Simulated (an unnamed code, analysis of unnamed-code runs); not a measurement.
# AlN (P6_3mc): Be_Al, q = −1, part 2 of 2

One charge state (−1) of a substitutional impurity in AlN (P6_3mc), run in a cell of 72 host atoms with 1 Al taken out and 1 Be put in.

unnamed code; plane-wave PAW DFT, PBE; relaxation and single points of a defect supercell at fixed charge in a uniform background.

So far: Starting point; Relaxation, PBE.

**3. Levels and charges at this geometry**

Level of this step: plane-wave PAW DFT, PBE; single point of a charged defect supercell on the structure relaxed with PBE; PAW set soft_1 (unnamed code).

The relaxed structure is kept and the sampling changed to a 2×2×2 shifted mesh. This run also reports how far each state near the gap is spread.

The sampling is now a 2×2×2 shifted mesh.

Input file qm1.point/input.yaml:

```yaml
crystal:
  checkpoint: "../qm1.relax_smeared.run"
  host: checkpoint
total_charge: -1
basis:
  ecutwfc: 420
  xc_grid: 2
hamiltonian:
  xc: pbe
  pseudopotentials: { kind: paw, paw: { folder: soft_1 } }
kpoints:
  mp_grid: { grid: [2, 2, 2], shift: [0.5, 0.5, 0.5] }
scf:
  occupations: { method: fermi_dirac, width: 0.01 }
  max_iter: 80
output:
  forces: true
  eigenvalues: true
  charged_corrections:
    epsilon: [4.49, 4.49, 4.72]
    static_epsilon: [8.15, 8.15, 9.65]
    defect_position: [0.444444, 0.555556, 0.499618]
  eigenstates: { localisation: true }
  populations: true
  band_densities: [{ bands: [v1, v1] }, { bands: [c1, c1] }]
  write_density: true
  write_potential: true
  volumetric_format: npy
  elf: true
checkpoint:
  read: "../qm1.relax_smeared.run"
  write: "../qm1.point.run"
  compress: false
  write_wavefunctions: false
  write_every: 100000
```

Launch:

```
> dft run input.yaml --threads 4 --pin off --max-ram 7536MiB --backend cpu --events-out ev --progress --plain --runs-dir out
```

Numbers of over 12 decimals in the logs are rounded to 6 here.

The log of the run:

```text
[...]
Warning: the atoms were moved onto the symmetric positions of the space group found under crystal.symmetry.tolerance 1.0e-5 (fractional; [...]
Warning: crystal.symmetry: narrowed to the stabiliser of the k-point mesh — unitary ops 6 → 2; [...]
Warning: checkpoint.read: the run can stay near the saved state's solution: 20 site(s) moved relative to the saved geometry (max |Δs| = 1.769e-6 fractional); [...]
crystal.checkpoint: the structure is that of <dir>, a `relax` run, at its step 6: its result, under pbe at a charge of -1 e; 72 atoms read, 0 with a starting moment; crystal.structure_sha256 for this input is
[...]
Crystal: 72 atoms, lattice volume = 766.132 Å³
Basis set: ecut = 420 eV, 14913 PW (Γ), exchange–correlation on 128×128×144 points (8 copies of the dense FFT grid, shifted against one another)
Bands: 216, of which v1, the nominal top of the filled ones, is band 144 counted from 1 (143 counted from 0)
Symmetry: 2 space group operations
k-points: 3 of 8 (time reversal used)
[...]
iter 1 solved again at ethr=3.78e-5 eV; its pass at ethr=3.10e-3 eV (dr2=1.09e-1 eV) is discarded
[...]
SCF iter   7: F=-32818.511674 eV  HF=-32818.511674 eV  |F-HF|=1.41e-8  |Δ(HF+E_count)|=   1.84e-7  Δρ=2.58e-6  dr2=4.93e-8  ethr=3.47e-11  ⟨swp⟩=11.3  Hψ=3781  notcnv=0
SCF 1 converged in 7 iterations: F = -32818.511674 eV  dr2 = 4.93e-8
[...]
SCF converged after 7 iterations
Free energy (F): -32818.511674 eV
[...]
Internal energy: -32818.511674 eV  (E = F + TS)
E sigma→0 (E₀):  -32818.511674 eV
Fermi energy:    9.174258 eV
[...]
--- Forces (eV/Å), atoms counted from 1 ---
  atom   1  Al     0.00099265    -0.00457420     0.06972907
  atom   2  Al    -0.00807347    -0.01021440     0.06497025
  [... 8 atoms left out ...]
  atom  11  N      0.07221298     0.03905583    -0.08361421
  [... 1 atom left out ...]
  atom  13  Al    -0.00843730    -0.00595537     0.07158922
  [... 19 atoms left out ...]
  atom  33  Al     0.00422877    -0.00244148     0.06934764
  atom  34  Be    -0.00123915     0.00071542     0.07679134
  atom  35  N     -0.06973267     0.04026017    -0.08376345
  [... 1 atom left out ...]
  atom  37  Al     0.01033414    -0.00596642     0.07171242
  [... 2 atoms left out ...]
  atom  40  N     -0.00143900     0.00083081    -0.09664604
  atom  41  Al     0.00090043     0.00326912     0.06931102
  [... 1 atom left out ...]
  atom  43  N      0.00228316    -0.08206619    -0.08361421
  [... 1 atom left out ...]
  atom  45  Al     0.00093886     0.01028460     0.07158922
  [... 27 atoms left out ...]
  max |Σ_I F_I| component: 9.57e-5 eV/Å
[...]
F Makov-Payne    = n/a  (the rows are of the electrons' constant alone; dft place-levels tells what screens the charge)
[...]
--- Band table (eV) ---
[...]
[... further k-points left out ...]
--- Löwdin populations: 72 sites ---
  site symbol       q [e]
     0     Al      1.9394
     1     Al      1.9524
  [... 8 atoms left out ...]
    10      N      6.1345
  [... 1 atom left out ...]
    12     Al      1.9520
  [... 19 atoms left out ...]
    32     Al      1.9569
    33     Be      0.4352
    34      N      6.1345
  [... 1 atom left out ...]
    36     Al      1.9520
  [... 2 atoms left out ...]
    39      N      6.1428
    40     Al      1.9569
  [... 1 atom left out ...]
    42      N      6.1345
  [... 1 atom left out ...]
    44     Al      1.9520
  [... 27 atoms left out ...]
  spilling = 0.008402 (of n_electrons = 288.000000)
--- Band densities, each state counted as filled ---
  window                                       electrons  max residual (eV)  cut levels
  bands: [v1, v1]                               2.000000             2.2e-9           0
  bands: [c1, c1]                               2.000000             2.0e-4           0
```

Run time: 36 s. Hardware: 4 threads of Arm Neoverse V1, shared host; peak memory 2.5 GiB; 2.3 min of CPU time.

The column dr2 measures how far the density is from self-consistency, as an energy; F and HF (Harris–Foulkes) agree once it is small.

Under PBE at a 2×2×2 shifted mesh the largest force component on this structure is 0.10 eV/Å.

States next to the filling edge at the first k-point, on the run's own zero (eigenstates.tsv). The participation number counts the atoms that a state is spread over, of 72; bands count from 0.

```
spin  band  energy (eV)  occupation  participation  largest share on  share
both   138        6.352        2.00           39.4               N35   0.05
both   139        6.435        2.00           24.9               N43   0.11
both   140        6.499        2.00           38.3               N35   0.05
both   141        6.595        2.00           33.8               N11   0.07
both   142        6.682        2.00           14.9               N35   0.18
both   143        6.800        2.00           16.7               N40   0.18
both   144       12.029        0.00           67.3              Al57   0.02
both   145       12.046        0.00           66.0              Al30   0.02
both   146       12.091        0.00           67.1               N63   0.02
both   147       12.348        0.00           63.3              Al54   0.03
both   148       12.399        0.00           64.6              Al17   0.03
```

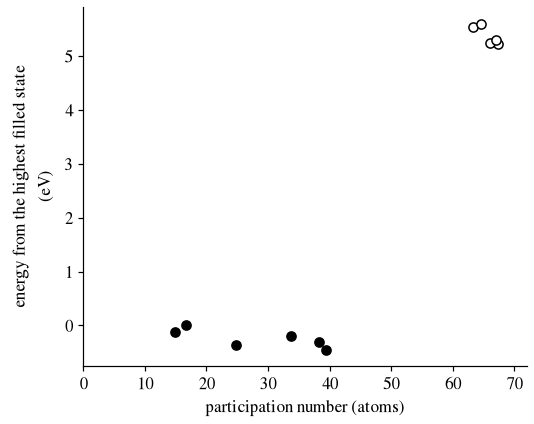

States next to the filling edge at the first k-point: energy against spread. Filled marks are occupied, open marks empty.

Under PBE at the first k-point of a 2×2×2 shifted mesh, the highest filled state is spread over 17 of 72 atoms, and the lowest empty one, 5.23 eV above it, is spread over 67 of 72 atoms.

Löwdin populations of the atoms near the centre, and their excess over far atoms of the same element, which can also hold differences between inequivalent host sites (the log counts sites from 0):

```
atom  distance from the centre (Å)  electrons  excess
Be34                          0.02      0.435       -
 N43                          1.84      6.135   0.117
 N35                          1.85      6.134   0.117
 N11                          1.85      6.135   0.117
 N40                          1.87      6.143   0.125
Al45                          3.03      1.952   0.014
Al37                          3.04      1.952   0.014
Al13                          3.04      1.952   0.014
```

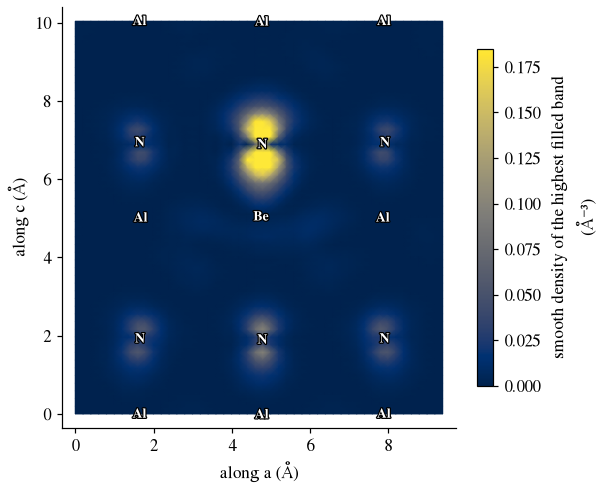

Smooth density of the highest filled band in the ac plane at fractional y = 0.556, through the centre, with atoms of Al and N and Be within 0.45 Å of it.

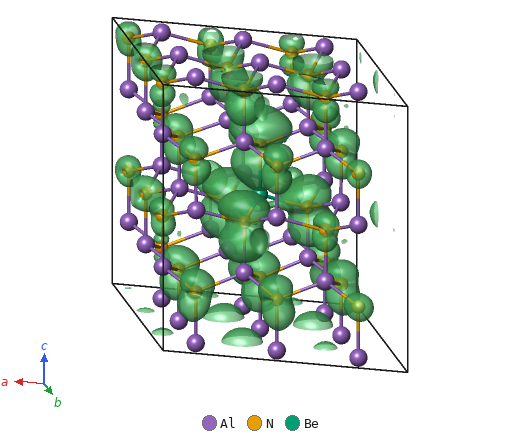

Surface of smooth density of the highest filled band = 0.0062 Å⁻³, which holds about 70 % of the integral of its size.

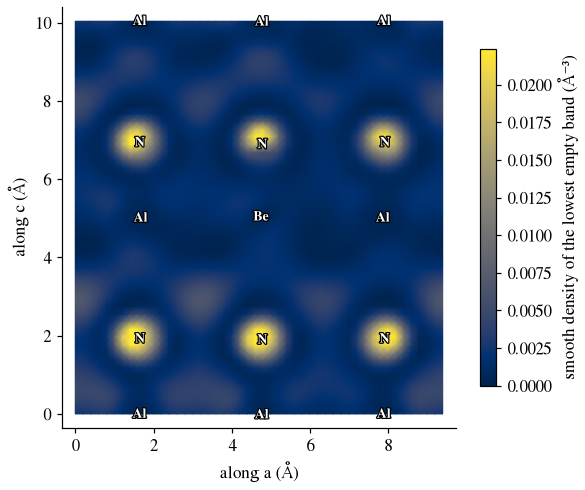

Smooth density of the lowest empty band in the ac plane at fractional y = 0.556, through the centre, with atoms of Al and N and Be within 0.45 Å of it.

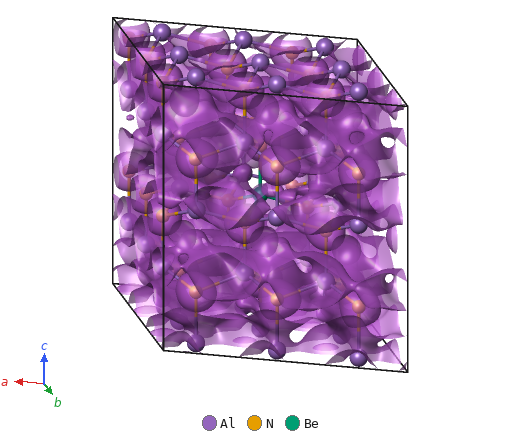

Surface of smooth density of the lowest empty band = 0.0023 Å⁻³, which holds about 70 % of the integral of its size.

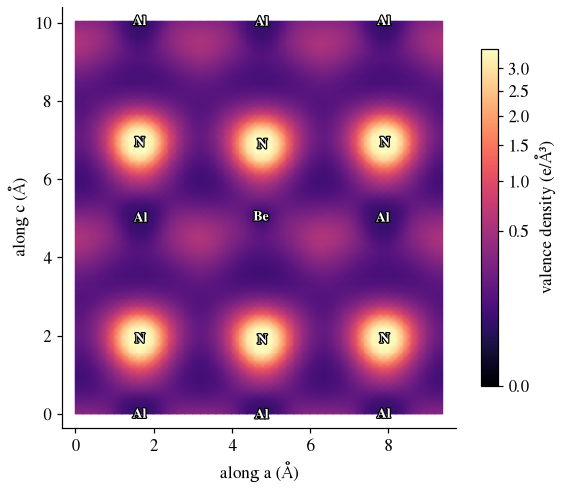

Valence density in the ac plane at fractional y = 0.556, through the centre, with atoms of Al and N and Be within 0.45 Å of it. It is the smooth field of the valence electrons, not physical close to the nuclei. The colour scale is stretched toward low values.

From the caveats of place-levels on the PBE run of this state at a 2×2×2 shifted mesh, each cut to its opening words:

- charge −1: it parts from the run at its places by a charge that spreads by about 3 Å along one vector (1.7 Å or more is wide), by its potential at epsilon [4.49, 4.49, [...]

**4. Results**

```yaml
charge: −1
total_moment: none, the run has no spin polarisation
energy_gained_in_the_first_finished_relaxation_of_this_state_as_set_up: 2.38 eV, from the randomly displaced start
largest_displacement_from_the_ideal_sites: 0.06 Å
neighbours_of_be34: N 1.85, N 1.85, N 1.85, N 1.85, Al 3.02, Al 3.02, Al 3.02, Al 3.06, Al 3.06, Al 3.06 Å
move_of_be34_off_its_site: 0.02 Å
highest_filled_state_at_the_first_k_point: spread over 17 of 72 atoms
lowest_empty_state_at_the_first_k_point: 5.23 eV above it, spread over 67 of 72 atoms
```

At charge −1 the cell relaxes by 2.38 eV from its start (a figure that depends in part on that start) in its first finished relaxation; after the last one (PBE) atoms stand up to 0.06 Å from the ideal sites; at the first k-point the highest filled state is spread over 17 of 72 atoms and the lowest empty one lies 5.23 eV above it. place-levels (PBE) holds charge −1 at 0 μB. The energy fell by 2.379 eV from the randomly displaced start; against the sites as typed, N11 ends farthest off, by 0.06 Å, once the mean shift is taken out. Against a neutral run at the same places, place-levels reads the difference in charge as wide (2.97 Å where it is widest against the cell, wide from 1.74 Å); the carrier so read can be that of either run. Limits: PBE makes the gap too small and tends to spread out bound carriers.

[Logs are printed without paths, hosts, clocks, repeated set-up lines and the standing remarks that a program may print on its own settings, such as how far it seeks lower states.]

[Hosts, paths, dates, database ids (printed as entryN), source tags and the programs' standing remarks are cut or masked in the printed files.]

[A defect's name tells the site on which it was built; relaxed atoms can leave that site.]

[For some hosts the program warned that the k-mesh of the response run may be too coarse for force constants and the static dielectric constant; such warnings are not shown here.]
